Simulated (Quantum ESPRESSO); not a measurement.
# Band structure of HgS

HgS, trigonal, space group P3₂21 (No. 154); a = 4.145 Å and c = 9.496 Å. The bands below were taken from a PBE calculation by Quantum ESPRESSO (a plane-wave cutoff of 789 eV). Dots are the computed points. Zero is the top of the valence band.

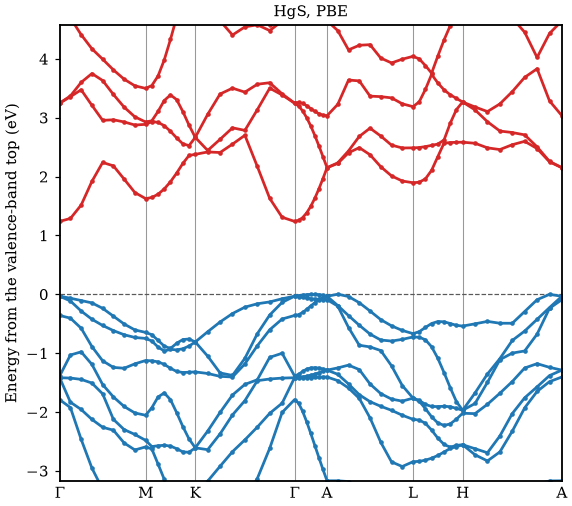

## Exercises

1. Where on the path is the highest filled state?
2. Where does the lowest empty state lie?
3. Is the gap on this path direct, and how large is it?

## Answers

1. Between A and L (about 13 % of the way from A). Another maximum, between A and H (about 12 % of the way from A), lies only 2 meV lower.
2. At Γ.
3. Indirect, 1.24 eV; the smallest vertical gap is 1.27 eV.

Gaps from PBE tend to fall short of measured ones, often by a third or more. No spin–orbit coupling is included, which for Hg changes the bands noticeably.

Measured cost of this study's runs, whether or not they are used above (Quantum ESPRESSO's pw.x, PBE, HgS, 6 atoms, cutoff 58 Ry), all on 32 MPI ranks of Arm Neoverse V2, shared host:

| run | k-mesh | wall time |
| --- | --- | --- |
| SCF | 6×6×2 | 9.4 s |
| bands at fixed density | – | 6.5 s |

Each time is that of one step. Some steps read the files of earlier runs, which need not all be listed here.

[This study's Quantum ESPRESSO runs used version 7.5.]
